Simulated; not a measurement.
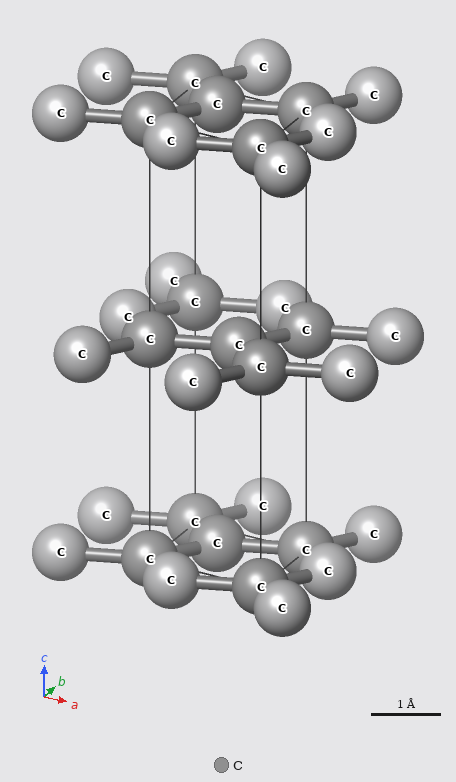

**Figure 1.** The input geometry (ball-and-stick view of the cell of the calculation, seen slightly off an axis; neighbours outside the cell are drawn fainter). An atom can appear more than once, as a periodic image.

## Single-point calculation, with input and output: C

C (P6₃/mmc, 4 atoms in the cell), computed with DFT PBEsol+D3(BJ), scalar-relativistic, plane waves, PAW, PAW set soft_1, no spin polarisation.

The structure derives from an entry of the Crystallography Open Database.

**The input**
```yaml
crystal:
  lattice:
    - [2.3387773824, 0.0, 0.0]
    - [-1.1693886912, 2.0254406269, 0.0]
    - [0.0, 0.0, 6.5703273003]
  atoms:
    - { symbol: C, position: [0.0, 0.0, 0.0025] }
    - { symbol: C, position: [0.0, 0.0, 0.5025] }
    - { symbol: C, position: [0.3333333333, 0.6666666667, 0.0025] }
    - { symbol: C, position: [0.6666666667, 0.3333333333, 0.5025] }
basis:
  ecutwfc: 520.0
kpoints:
  mp_grid: { grid: [21, 21, 8] }
hamiltonian:
  xc: pbesol
  pseudopotentials: { kind: paw, paw: { folder: soft_1 } }
  dispersion: d3bj
scf:
  occupations: { method: gaussian, width: 0.15 }
output:
  forces: true
  stress: true
  eigenvalues: true
  write_density: true
  write_potential: true
  elf: true
  volumetric_format: npy
```

Run on 2 threads of Intel Xeon (Granite Rapids), 32 GiB of memory available, shared host.

Run as:
```bash
dft run input.yaml --threads 2 --pin off --max-ram 4096MiB --backend cpu --events-out ev --progress --plain --runs-dir out
```

**What the program printed**
```
Warning: [file] the record states the generating functional pbe (its physics header spells it `PBE`), which answers neither for hamiltonian.xc's functional nor for the pbesol family's — results may be inconsistent (PPs are generated against a specific XC)
Engine: dft, x86_64-unknown-linux-gnu
Pseudopotentials: kind: paw
Pseudopotential: C, paw, valence charge 4, recommended cutoff 420 eV (normal), [file]
Functional definition: PBEsol
  exchange = pbesol_x
  correlation = pbesol_c
Crystal: 4 atoms, lattice volume = 31.124 Å³
Basis set: ecut = 520 eV, 847 PW (Γ), exchange–correlation on 36×36×100 points (8 copies of the dense FFT grid, shifted against one another)
Bands: 12, of which v1, the nominal top of the filled ones, is band 8 counted from 1 (7 counted from 0)
Symmetry: 24 space group operations
Space group: P63/mmc (ITA 194), of the structure as read, at distance tolerance 3.1e-5 Å
k-points: 240 of 3528
Non-local potential: C, projectors of the file, l = 0: 2, l = 1: 2, l = 2: 1
PAW form: soft (Blöchl's): semilocal exchange-correlation on the pseudo side does not see the compensation charge
PAW frozen core: C, regenerated for the run's functional, and the local potential with it (the file was generated under x = pbe(κ = 0.804, μ = 0.2195149727645171), c = pbe(β = 0.06672455060314922))
PAW one-centre angular grid: C, 110 points (default); XC on 64 Gauss nodes
Initial density: superposition of atomic densities (chi_scale 0.1, normalization cell)
Initial wavefunctions: pseudopotential atomic-orbital guess
Functional: x = pbesol(κ = 0.804, μ = 0.12345679012345678), c = pbesol(β = 0.046)
SCF iter   1: F=—  HF=-989.728520 eV  |F-HF|=—  |Δ(HF+E_count)|=         —  Δρ=1.64e-1  dr2=7.31e0  ethr=3.10e-3  ⟨swp⟩=5.3  Hψ=16336  notcnv=0
preconditioner: auto → none  [metal: Δε(μ)=0.002 eV  Ē_g=18.033 eV  σ=0.150 eV  W_gap=0.01  n_scr=4 (ndim 8)  ℏωp=26.6 eV  f_vac=0.000  D(μ)=0.08/eV (n_scr^D=0)  sad-step TF]
SCF iter   2: F=—  HF=-987.853685 eV  |F-HF|=—  |Δ(HF+E_count)|=    1.87e0  Δρ=9.59e-2  dr2=3.03e0  ethr=3.10e-3  ⟨swp⟩=2.3  Hψ=7433  notcnv=0
SCF iter   3: F=—  HF=-986.428155 eV  |F-HF|=—  |Δ(HF+E_count)|=    1.43e0  Δρ=1.00e-2  dr2=1.35e-2  ethr=3.10e-3  ⟨swp⟩=3.5  Hψ=8677  notcnv=0
SCF iter   4: F=—  HF=-986.436324 eV  |F-HF|=—  |Δ(HF+E_count)|=   8.17e-3  Δρ=1.09e-3  dr2=2.75e-4  ethr=8.45e-5  ⟨swp⟩=2.3  Hψ=5748  notcnv=0
SCF iter   5: F=—  HF=-986.436563 eV  |F-HF|=—  |Δ(HF+E_count)|=   2.39e-4  Δρ=1.67e-4  dr2=6.80e-6  ethr=1.72e-6  ⟨swp⟩=2.5  Hψ=4806  notcnv=0
SCF iter   6: F=—  HF=-986.436577 eV  |F-HF|=—  |Δ(HF+E_count)|=   1.35e-5  Δρ=2.74e-5  dr2=1.21e-7  ethr=4.25e-8  ⟨swp⟩=2.0  Hψ=4619  notcnv=0
SCF iter   7: F=-986.436577 eV  HF=-986.436577 eV  |F-HF|=4.35e-9  |Δ(HF+E_count)|=   7.10e-8  Δρ=6.86e-6  dr2=9.18e-9  ethr=6.25e-10  ⟨swp⟩=11.0  Hψ=24171  notcnv=0
SCF 1 converged in 7 iterations: F = -986.436577 eV  dr2 = 9.18e-9
  greatest PAW one-centre occupation: 0.707 electrons in one spin orbital (limit 2), on the C atom at site 1 (counted from 0), in its partial waves of l = 0
```

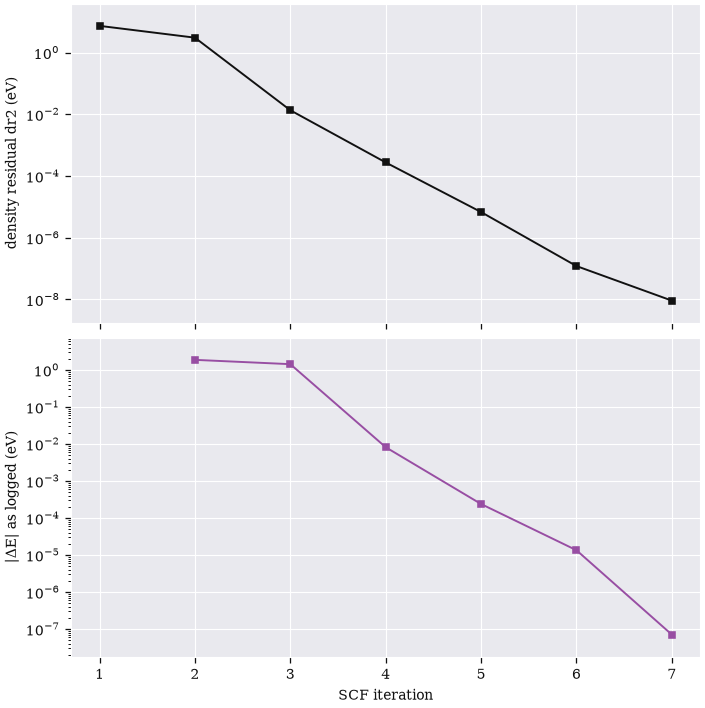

**Figure 2.** Convergence of the self-consistent field: density residual dr2 and size of the energy change against the SCF iteration. The residual falls at every step.

```
SCF converged after 7 iterations
Free energy (F): -986.436577 eV
Harris-Foulkes:  -986.436577 eV  (|F-HF|=4.35e-9)
Internal energy: -986.435713 eV  (E = F + TS)
E sigma→0 (E₀):  -986.436145 eV
Entropy (-TS):   -0.000864 eV (-0.216 meV/atom)
Fermi energy:    8.390064 eV
--- Per-component energies (eV) ---
  E_band       = -20.941377
  E_kinetic    = 372.629747
  E_local      = -607.352488  (includes V_loc(G=0)·N_el)
  E_nonlocal   = 98.192972
  E_hartree    = 193.174739
  E_xc         = -191.035152
  E_vxc        = -236.430802  (∫ρ·V_xc dr)
  E_paw        = -386.986705  (= ΣΔE_a)
  E_vpaw       = -34.332159  (= ΣTr[D̂ρ^β])
  E_aug_tail   = 0.000000  (compensation charges beyond the density's cutoff)
  E_ewald      = -464.723723
  E_disp       = -0.419504  (pairwise vdW)
  E_core_change = 0.084402  (= ΣΔE_core)
  E_smearing   = -0.000864  (= −TS)
  E_closure    = 0.000000  (closes the sum)
  Σ components = -986.436577   (vs F -986.436577, Δ=0.00e0)
--- Forces (eV/Å), atoms counted from 1 ---
  atom   1  C      0.00000000    -0.00000000     0.00000000
  atom   2  C      0.00000000     0.00000000     0.00000000
  atom   3  C     -0.00000000     0.00000000     0.00000000
  atom   4  C      0.00000000    -0.00000000     0.00000000
  max |Σ_I F_I| component: 7.40e-17 eV/Å
--- Stress (GPa, compression-positive) ---
       81.846899      -0.000000       0.000000
       -0.000000      81.846899       0.000000
        0.000000       0.000000      -0.143831
  P = ⅓ Tr σ = 54.5167 GPa (545.167 kbar)
--- Band table (eV; the first three rows and the last of 240) ---
  k-point 0: bands = ["-12.5222", "-12.1834", "-1.3507", "0.7663", "5.5322", "5.5322", "5.5495", "5.5495", "11.9820", "17.8189", "17.8189", "17.8717"]
  k-point 1: bands = ["-12.5102", "-12.1972", "-1.2829", "0.6664", "5.5329", "5.5329", "5.5489", "5.5489", "12.1873", "17.8208", "17.8208", "17.8696"]
  k-point 2: bands = ["-12.4756", "-12.2362", "-1.0860", "0.3943", "5.5347", "5.5347", "5.5470", "5.5470", "12.7740", "17.2635", "17.8264", "17.8264"]
  k-point 239: bands = ["-4.5573", "-4.5573", "-4.5509", "-4.5509", "-3.3885", "-3.3885", "8.3902", "8.3902", "8.4094", "8.4094", "18.6023", "18.6023"]
```

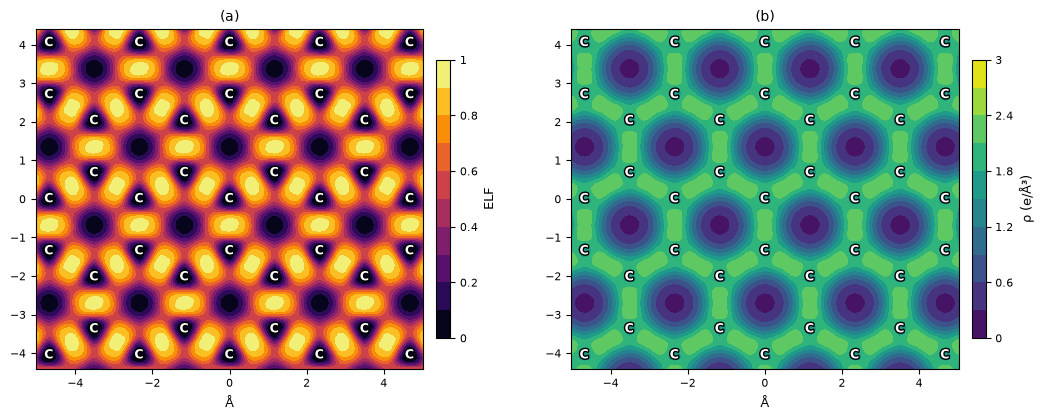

**Figure 3.** (a) ELF; (b) valence charge density (pseudo) on the (001) plane of the conventional cell. Atoms in the plane: C. C–C (1.35 Å): the density is about 2.3 e/Å³ at the midpoint, a local maximum along the line; the ELF peaks at about 0.95 between the atoms; a multiple bond by its length, whose ELF region spreads away from the axis. Away from the nuclei the density in this plane falls to 0.2 e/Å³ at its lowest. Core electrons are frozen (PAW), so the fields are smoothed inside the atomic spheres.

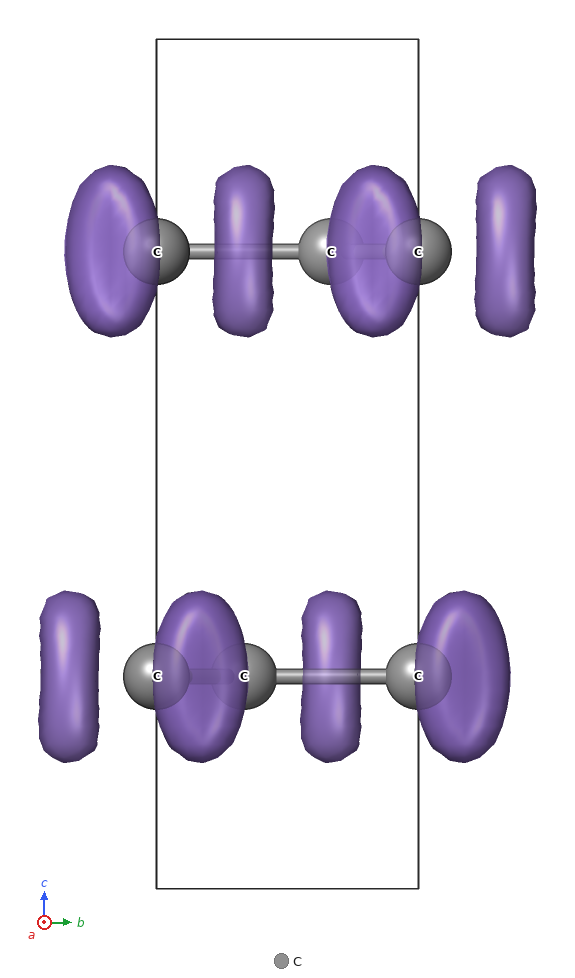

**Figure 4.** Isosurface of the ELF at 0.8 (purple), seen along the a axis. Only the valence region is drawn (cores and ρ < 0.01 e/Å³ removed). Sticks mark near contacts. The outline is the cell set on symmetry axes. Values along the shortest contacts: C–C (1.35 Å): the ELF peaks at about 0.95 between the atoms; a double or triple bond.

**Key numbers**

```tsv
quantity	value
outcome	converged
space group (tolerance 0.01 Å)	P6₃/mmc (194)
electrons treated	16
free energy	−986.4366 eV
Fermi energy	8.390 eV
gap on the k-point mesh	none (metallic)
pressure	54.52 GPa
largest force (length of the vector)	under 0.001 eV/Å
wall time	2.5 s (CPU time 4.7 s)
peak memory	0.44 GiB
```

The program warns: the PAW datasets were made with another functional.
